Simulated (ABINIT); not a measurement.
# TmCd: phonon calculation (part 1 of 3)

The run: phonon calculation of TmCd (Pm-3m, 2 atoms in the cell). Method and program: Kohn-Sham DFT of a periodic cell, LDA, JTH PAW LDA v2.0, spin-polarised (ABINIT 10.8.3).

The structure derives from an entry of the Crystallography Open Database.

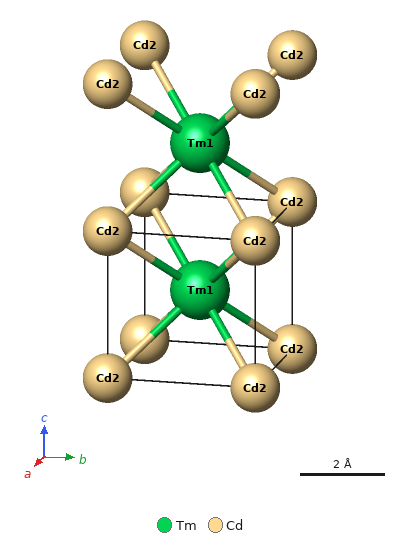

Fig. 1: The input geometry (ball-and-stick view of the cell of the calculation, repeated 1 × 1 × 2, seen slightly off an axis; atoms are numbered from 1 in the order of the input). An atom can appear more than once, as a periodic image. Near neighbours in the periodic cell (some may lie outside the picture): Tm has 8 Cd at 3.16 Å; Cd has 8 Tm at 3.16 Å.

Input file:
```
# Datasets
ndtset 2

# Pseudopotentials
pp_dirpath "./"
pseudos "Tm.LDA_PW-JTH.xml, Cd.LDA_PW-JTH.xml"

# Structure
acell 3*1.0
rprim
     6.8851102711     0.0000000000     0.0000000000
     0.0000000000     6.8851102711     0.0000000000
     0.0000000000     0.0000000000     6.8851102711
ntypat 2
znucl 69 48
natom 2
typat 1 2
chkprim 0
chksymtnons 0
tolsym 1.0e-6
xred
            1/2            1/2            1/2
            0.0            0.0            0.0

# Plane-wave basis
ecut 22.0
pawecutdg 44.0
ecutsm 0.5

# k points
ngkpt 8 8 8
nshiftk 1
shiftk 0.0 0.0 0.0

# Exchange and correlation
ixc 7

# Bands and occupations
nband 29
occopt 7
tsmear 0.1 eV

# Spin
nsppol 2
spinat
     0.0000000000     0.0000000000     2.0000000000
     0.0000000000     0.0000000000     0.0000000000

# SCF cycle
nstep 80

# Output
prteig 0
prtebands 0
prtwf 0
prtden 0
prtpot 0

# Dataset 1: ground state
kptopt1 1
tolvrs1 1.0e-11
prtwf1 1
tolwfr1 1.0e-14
nbdbuf1 4
nline1 6

# Dataset 2: response at q = 0 to atomic displacements
rfphon2 1
rfatpol2 1 2
rfdir2 1 1 1
getwfk2 1
kptopt2 2
nqpt2 1
qpt2 0.0 0.0 0.0
tolvrs2 1.0e-8
```

File mrgddb.in:
```
merged_DDB
TmCd
2
runo_DS1_DDB
runo_DS2_DDB
```

File anaddb.abi:
```
ddb_filepath "merged_DDB"
output_file "anaddb.abo"
outdata_prefix "ana"
asr 2
chneut 0
dipdip 0
dieflag 0
enunit 0
eivec 1
nph1l 1
qph1l 0.0 0.0 0.0 1.0
```

Run on 1 thread of Arm Neoverse V1, 24 GiB of memory available, shared host.

Command:
```bash
abinit run.abi > log 2>&1
mrgddb < mrgddb.in > mrgddb.log 2>&1
anaddb anaddb.abi > anaddb.log 2>&1
```

Output:
```
.Version 10.8.3 of ABINIT
 DATASET    1 : space group Pm -3 m (#221); Bravais cP (primitive cubic)
================================================================================
 Values of the parameters that define the memory need for DATASET  1.
     intxc =       0    ionmov =       0      iscf =      17    lmnmax =      32
     lnmax =       8     mgfft =      30  mpssoang =       4    mqgrid =    3001
     natom =       2  nloc_mem =       2    nspden =       2   nspinor =       1
    nsppol =       2      nsym =      48    n1xccc =       1    ntypat =       2
    occopt =       7   xclevel =       1
       mpw =        1624          nfft =       27000          nkpt =          35
 PAW method is used; the additional fine FFT grid is defined by:
   mgfftf=        45    nfftf =     91125
================================================================================
================================================================================

 DATASET    2 : space group Pm -3 m (#221); Bravais cP (primitive cubic)
================================================================================
 Values of the parameters that define the memory need for DATASET  2 (RF).
     intxc =       0      iscf =       7    lmnmax =      32     lnmax =       8
     mgfft =      30  mpssoang =       4    mqgrid =    3001     natom =       2
  nloc_mem =       2    nspden =       2   nspinor =       1    nsppol =       2
      nsym =      48    n1xccc =       1    ntypat =       2    occopt =       7
   xclevel =       1
      nfft =       27000          nkpt =         260
================================================================================
================================================================================

--------------------------------------------------------------------------------
------------- Echo of variables that govern the present computation ------------
--------------------------------------------------------------------------------
 -outvars: echo values of preprocessed input variables --------
            acell      1.0000000000E+00  1.0000000000E+00  1.0000000000E+00 Bohr
              amu      1.68934210E+02  1.12411000E+02
          chkprim           0
      chksymtnons           0
             ecut      2.20000000E+01 Hartree
           ecutsm      5.00000000E-01 Hartree
           getwfk1          0
           getwfk2          1
             iscf1         17
             iscf2          7
                       outvar_i_n : Printing only first  50 k-points.
              ixc           7
           jdtset        1    2
                       outvar_i_n : Printing only first  50 k-points.
           kptopt1          1
           kptopt2          2
         kptrlatt        8    0    0      0    8    0      0    0    8
          kptrlen      5.50808822E+01
            natom           2
            nband1         29
            nband2         29
           nbdbuf1          4
           nbdbuf2          2
           ndtset           2
            ngfft          30      30      30
          ngfftdg          45      45      45
             nkpt1         35
             nkpt2        260
            nline1          6
            nline2          4
             nqpt1          0
             nqpt2          1
           nspden           2
           nsppol           2
            nstep          80
             nsym          48
           ntypat           2
                       prtocc : prtvol=0, do not print more k-points.
                       1.000000  1.000000  1.000000  1.000000  1.000000  1.000000
                       1.000000  1.000000  1.000000  1.000000  1.000000  1.000000
                       1.000000  1.000000  1.000000  1.000000  1.000000  1.000000
                       0.000000  0.000000  0.000000  0.000000  0.000000  0.000000
                       0.000000  0.000000  0.000000  0.000000  0.000000
                       1.000000  1.000000  1.000000  1.000000  1.000000  1.000000
                       1.000000  1.000000  1.000000  1.000000  1.000000  1.000000
                       1.000000  1.000000  1.000000  1.000000  1.000000  1.000000
                       0.000000  0.000000  0.000000  0.000000  0.000000  0.000000
                       0.000000  0.000000  0.000000  0.000000  0.000000
                       1.000000  1.000000  1.000000  1.000000  1.000000  1.000000
                       1.000000  1.000000  1.000000  1.000000  1.000000  1.000000
                       1.000000  1.000000  1.000000  1.000000  1.000000  1.000000
                       0.000000  0.000000  0.000000  0.000000  0.000000  0.000000
                       0.000000  0.000000  0.000000  0.000000  0.000000
                       1.000000  1.000000  1.000000  1.000000  1.000000  1.000000
                       1.000000  1.000000  1.000000  1.000000  1.000000  1.000000
                       1.000000  1.000000  1.000000  1.000000  1.000000  1.000000
                       0.000000  0.000000  0.000000  0.000000  0.000000  0.000000
                       0.000000  0.000000  0.000000  0.000000  0.000000
                       1.000000  1.000000  1.000000  1.000000  1.000000  1.000000
                       1.000000  1.000000  1.000000  1.000000  1.000000  1.000000
                       1.000000  1.000000  1.000000  1.000000  1.000000  1.000000
                       0.000000  0.000000  0.000000  0.000000  0.000000  0.000000
                       0.000000  0.000000  0.000000  0.000000  0.000000
                       1.000000  1.000000  1.000000  1.000000  1.000000  1.000000
                       1.000000  1.000000  1.000000  1.000000  1.000000  1.000000
                       1.000000  1.000000  1.000000  1.000000  1.000000  1.000000
                       0.000000  0.000000  0.000000  0.000000  0.000000  0.000000
                       0.000000  0.000000  0.000000  0.000000  0.000000
                       1.000000  1.000000  1.000000  1.000000  1.000000  1.000000
                       1.000000  1.000000  1.000000  1.000000  1.000000  1.000000
                       1.000000  1.000000  1.000000  1.000000  1.000000  1.000000
                       0.000000  0.000000  0.000000  0.000000  0.000000  0.000000
                       0.000000  0.000000  0.000000  0.000000  0.000000
                       1.000000  1.000000  1.000000  1.000000  1.000000  1.000000
                       1.000000  1.000000  1.000000  1.000000  1.000000  1.000000
                       1.000000  1.000000  1.000000  1.000000  1.000000  1.000000
                       0.000000  0.000000  0.000000  0.000000  0.000000  0.000000
                       0.000000  0.000000  0.000000  0.000000  0.000000
                       1.000000  1.000000  1.000000  1.000000  1.000000  1.000000
                       1.000000  1.000000  1.000000  1.000000  1.000000  1.000000
                       1.000000  1.000000  1.000000  1.000000  1.000000  1.000000
                       0.000000  0.000000  0.000000  0.000000  0.000000  0.000000
                       0.000000  0.000000  0.000000  0.000000  0.000000
                       1.000000  1.000000  1.000000  1.000000  1.000000  1.000000
                       1.000000  1.000000  1.000000  1.000000  1.000000  1.000000
                       1.000000  1.000000  1.000000  1.000000  1.000000  1.000000
                       0.000000  0.000000  0.000000  0.000000  0.000000  0.000000
                       0.000000  0.000000  0.000000  0.000000  0.000000
                       1.000000  1.000000  1.000000  1.000000  1.000000  1.000000
                       1.000000  1.000000  1.000000  1.000000  1.000000  1.000000
                       1.000000  1.000000  1.000000  1.000000  1.000000  1.000000
                       0.000000  0.000000  0.000000  0.000000  0.000000  0.000000
                       0.000000  0.000000  0.000000  0.000000  0.000000
                       1.000000  1.000000  1.000000  1.000000  1.000000  1.000000
                       1.000000  1.000000  1.000000  1.000000  1.000000  1.000000
                       1.000000  1.000000  1.000000  1.000000  1.000000  1.000000
                       0.000000  0.000000  0.000000  0.000000  0.000000  0.000000
                       0.000000  0.000000  0.000000  0.000000  0.000000
                       1.000000  1.000000  1.000000  1.000000  1.000000  1.000000
                       1.000000  1.000000  1.000000  1.000000  1.000000  1.000000
                       1.000000  1.000000  1.000000  1.000000  1.000000  1.000000
                       0.000000  0.000000  0.000000  0.000000  0.000000  0.000000
                       0.000000  0.000000  0.000000  0.000000  0.000000
                       1.000000  1.000000  1.000000  1.000000  1.000000  1.000000
                       1.000000  1.000000  1.000000  1.000000  1.000000  1.000000
                       1.000000  1.000000  1.000000  1.000000  1.000000  1.000000
                       0.000000  0.000000  0.000000  0.000000  0.000000  0.000000
                       0.000000  0.000000  0.000000  0.000000  0.000000
                       1.000000  1.000000  1.000000  1.000000  1.000000  1.000000
                       1.000000  1.000000  1.000000  1.000000  1.000000  1.000000
                       1.000000  1.000000  1.000000  1.000000  1.000000  1.000000
                       0.000000  0.000000  0.000000  0.000000  0.000000  0.000000
                       0.000000  0.000000  0.000000  0.000000  0.000000
                       1.000000  1.000000  1.000000  1.000000  1.000000  1.000000
                       1.000000  1.000000  1.000000  1.000000  1.000000  1.000000
                       1.000000  1.000000  1.000000  1.000000  1.000000  1.000000
                       0.000000  0.000000  0.000000  0.000000  0.000000  0.000000
                       0.000000  0.000000  0.000000  0.000000  0.000000
                       1.000000  1.000000  1.000000  1.000000  1.000000  1.000000
                       1.000000  1.000000  1.000000  1.000000  1.000000  1.000000
                       1.000000  1.000000  1.000000  1.000000  1.000000  1.000000
                       0.000000  0.000000  0.000000  0.000000  0.000000  0.000000
                       0.000000  0.000000  0.000000  0.000000  0.000000
                       1.000000  1.000000  1.000000  1.000000  1.000000  1.000000
                       1.000000  1.000000  1.000000  1.000000  1.000000  1.000000
                       1.000000  1.000000  1.000000  1.000000  1.000000  1.000000
                       0.000000  0.000000  0.000000  0.000000  0.000000  0.000000
                       0.000000  0.000000  0.000000  0.000000  0.000000
                       1.000000  1.000000  1.000000  1.000000  1.000000  1.000000
                       1.000000  1.000000  1.000000  1.000000  1.000000  1.000000
                       1.000000  1.000000  1.000000  1.000000  1.000000  1.000000
                       0.000000  0.000000  0.000000  0.000000  0.000000  0.000000
                       0.000000  0.000000  0.000000  0.000000  0.000000
                       1.000000  1.000000  1.000000  1.000000  1.000000  1.000000
                       1.000000  1.000000  1.000000  1.000000  1.000000  1.000000
                       1.000000  1.000000  1.000000  1.000000  1.000000  1.000000
                       0.000000  0.000000  0.000000  0.000000  0.000000  0.000000
                       0.000000  0.000000  0.000000  0.000000  0.000000
                       1.000000  1.000000  1.000000  1.000000  1.000000  1.000000
                       1.000000  1.000000  1.000000  1.000000  1.000000  1.000000
                       1.000000  1.000000  1.000000  1.000000  1.000000  1.000000
                       0.000000  0.000000  0.000000  0.000000  0.000000  0.000000
                       0.000000  0.000000  0.000000  0.000000  0.000000
                       1.000000  1.000000  1.000000  1.000000  1.000000  1.000000
                       1.000000  1.000000  1.000000  1.000000  1.000000  1.000000
                       1.000000  1.000000  1.000000  1.000000  1.000000  1.000000
                       0.000000  0.000000  0.000000  0.000000  0.000000  0.000000
                       0.000000  0.000000  0.000000  0.000000  0.000000
                       1.000000  1.000000  1.000000  1.000000  1.000000  1.000000
                       1.000000  1.000000  1.000000  1.000000  1.000000  1.000000
                       1.000000  1.000000  1.000000  1.000000  1.000000  1.000000
                       0.000000  0.000000  0.000000  0.000000  0.000000  0.000000
                       0.000000  0.000000  0.000000  0.000000  0.000000
                       1.000000  1.000000  1.000000  1.000000  1.000000  1.000000
                       1.000000  1.000000  1.000000  1.000000  1.000000  1.000000
                       1.000000  1.000000  1.000000  1.000000  1.000000  1.000000
                       0.000000  0.000000  0.000000  0.000000  0.000000  0.000000
                       0.000000  0.000000  0.000000  0.000000  0.000000
                       1.000000  1.000000  1.000000  1.000000  1.000000  1.000000
                       1.000000  1.000000  1.000000  1.000000  1.000000  1.000000
                       1.000000  1.000000  1.000000  1.000000  1.000000  1.000000
                       0.000000  0.000000  0.000000  0.000000  0.000000  0.000000
                       0.000000  0.000000  0.000000  0.000000  0.000000
                       1.000000  1.000000  1.000000  1.000000  1.000000  1.000000
                       1.000000  1.000000  1.000000  1.000000  1.000000  1.000000
                       1.000000  1.000000  1.000000  1.000000  1.000000  1.000000
                       0.000000  0.000000  0.000000  0.000000  0.000000  0.000000
                       0.000000  0.000000  0.000000  0.000000  0.000000
                       1.000000  1.000000  1.000000  1.000000  1.000000  1.000000
                       1.000000  1.000000  1.000000  1.000000  1.000000  1.000000
                       1.000000  1.000000  1.000000  1.000000  1.000000  1.000000
                       0.000000  0.000000  0.000000  0.000000  0.000000  0.000000
                       0.000000  0.000000  0.000000  0.000000  0.000000
                       1.000000  1.000000  1.000000  1.000000  1.000000  1.000000
                       1.000000  1.000000  1.000000  1.000000  1.000000  1.000000
                       1.000000  1.000000  1.000000  1.000000  1.000000  1.000000
                       0.000000  0.000000  0.000000  0.000000  0.000000  0.000000
                       0.000000  0.000000  0.000000  0.000000  0.000000
                       1.000000  1.000000  1.000000  1.000000  1.000000  1.000000
                       1.000000  1.000000  1.000000  1.000000  1.000000  1.000000
                       1.000000  1.000000  1.000000  1.000000  1.000000  1.000000
                       0.000000  0.000000  0.000000  0.000000  0.000000  0.000000
                       0.000000  0.000000  0.000000  0.000000  0.000000
                       1.000000  1.000000  1.000000  1.000000  1.000000  1.000000
                       1.000000  1.000000  1.000000  1.000000  1.000000  1.000000
                       1.000000  1.000000  1.000000  1.000000  1.000000  1.000000
                       0.000000  0.000000  0.000000  0.000000  0.000000  0.000000
                       0.000000  0.000000  0.000000  0.000000  0.000000
                       1.000000  1.000000  1.000000  1.000000  1.000000  1.000000
                       1.000000  1.000000  1.000000  1.000000  1.000000  1.000000
                       1.000000  1.000000  1.000000  1.000000  1.000000  1.000000
                       0.000000  0.000000  0.000000  0.000000  0.000000  0.000000
                       0.000000  0.000000  0.000000  0.000000  0.000000
                       1.000000  1.000000  1.000000  1.000000  1.000000  1.000000
                       1.000000  1.000000  1.000000  1.000000  1.000000  1.000000
                       1.000000  1.000000  1.000000  1.000000  1.000000  1.000000
                       0.000000  0.000000  0.000000  0.000000  0.000000  0.000000
                       0.000000  0.000000  0.000000  0.000000  0.000000
                       1.000000  1.000000  1.000000  1.000000  1.000000  1.000000
                       1.000000  1.000000  1.000000  1.000000  1.000000  1.000000
                       1.000000  1.000000  1.000000  1.000000  1.000000  1.000000
                       0.000000  0.000000  0.000000  0.000000  0.000000  0.000000
                       0.000000  0.000000  0.000000  0.000000  0.000000
                       1.000000  1.000000  1.000000  1.000000  1.000000  1.000000
                       1.000000  1.000000  1.000000  1.000000  1.000000  1.000000
                       1.000000  1.000000  1.000000  1.000000  1.000000  1.000000
                       0.000000  0.000000  0.000000  0.000000  0.000000  0.000000
                       0.000000  0.000000  0.000000  0.000000  0.000000
                       1.000000  1.000000  1.000000  1.000000  1.000000  1.000000
                       1.000000  1.000000  1.000000  1.000000  1.000000  1.000000
                       1.000000  1.000000  1.000000  1.000000  1.000000  1.000000
                       0.000000  0.000000  0.000000  0.000000  0.000000  0.000000
                       0.000000  0.000000  0.000000  0.000000  0.000000
                       1.000000  1.000000  1.000000  1.000000  1.000000  1.000000
                       1.000000  1.000000  1.000000  1.000000  1.000000  1.000000
                       1.000000  1.000000  1.000000  1.000000  1.000000  1.000000
```

Time and hardware: the LDA phonon run behind this needed 31 min (wall time) on one thread of Arm Neoverse V1. The machine was shared with other jobs.
